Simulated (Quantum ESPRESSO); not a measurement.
# ZnCdS₂: infrared lines

ZnCdS₂ in the trigonal space group P3m1, with a = 3.885 Å and c = 6.461 Å. Zone-centre modes computed with LDA in Quantum ESPRESSO, at the computed lattice constants. Each line is drawn with a width of 6 cm⁻¹, chosen for the plot; the lines are those of transverse modes, and the longitudinal ones of polar modes lie higher.

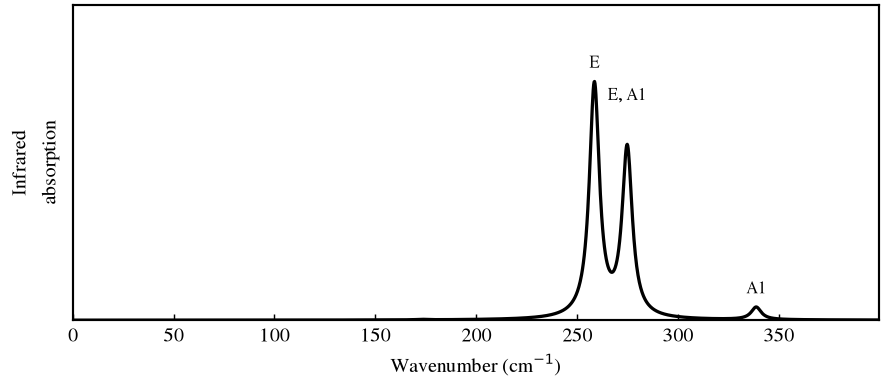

The primitive cell has four atoms, so there are 9 optical modes at the zone centre; they fall on six frequencies. The strongest infrared line is the E one at 258.6 cm⁻¹.

The structure is taken as given: this run doesn't tell whether it is the form that the compound takes at room conditions.

Measured cost of this study's runs, whether or not they are used above (LDA, ZnCdS2, 4 atoms, k-mesh 9×9×4, cutoff 45 Ry), on shared hosts:

| program | run | hardware | wall time |
| --- | --- | --- | --- |
| Quantum ESPRESSO's pw.x | SCF | 4 MPI ranks of Intel Xeon Platinum 8488C (Sapphire Rapids) | 21 s |
| Quantum ESPRESSO's ph.x | phonons by linear response | 4 MPI ranks of Intel Xeon Platinum 8488C (Sapphire Rapids) | 18 min |
| Quantum ESPRESSO's dynmat.x | zone-centre modes, IR and Raman | 1 thread of Intel Xeon Platinum 8488C (Sapphire Rapids) | 0.73 s |

Each time is that of one step. Some steps read the files of earlier runs, which need not all be listed here.

[This study's Quantum ESPRESSO runs used version 7.5.]
